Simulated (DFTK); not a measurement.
```
Tl S
1.0
     4.05000    0.00000    0.00000
    -2.02500    3.50740    0.00000
     0.00000    0.00000    6.06333
Tl S
2 1
Direct
  0.66667 0.33333 0.27420
  0.33333 0.66667 0.72580
  0.00000 0.00000 0.00000
```

Space group P-3m1; computed pressure about 4 GPa in this cell.

Level of theory: DFTK Kohn-Sham DFT of a periodic cell, PBE, dojo.nc.sr.PBE.v0_4_1.standard.upf in DFTK 0.8.2.

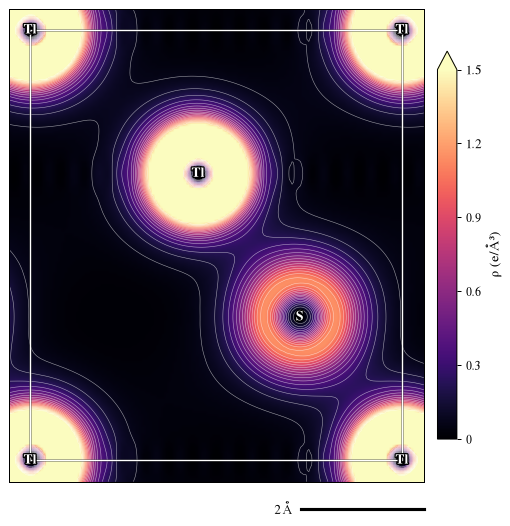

Tl2S. Valence electron density on the (110) plane of the conventional cell.

The density is the valence pseudo-density of a pseudopotential calculation; it isn't the true density close to the nuclei.

Interpret the plot.

The plane passes through Tl and S nuclei. Tl–S (2.87 Å): ρ at the midpoint is about 0.25 e/Å³. The density dies away to nearly zero in the voids.

Run time: a run of the PBE single point behind this (3 atoms in its input) needed 7 min on one thread of Intel Xeon Platinum 8375C (Ice Lake). Command: `julia --threads=1 run.jl`. The host was shared with other jobs, which can slow a run.
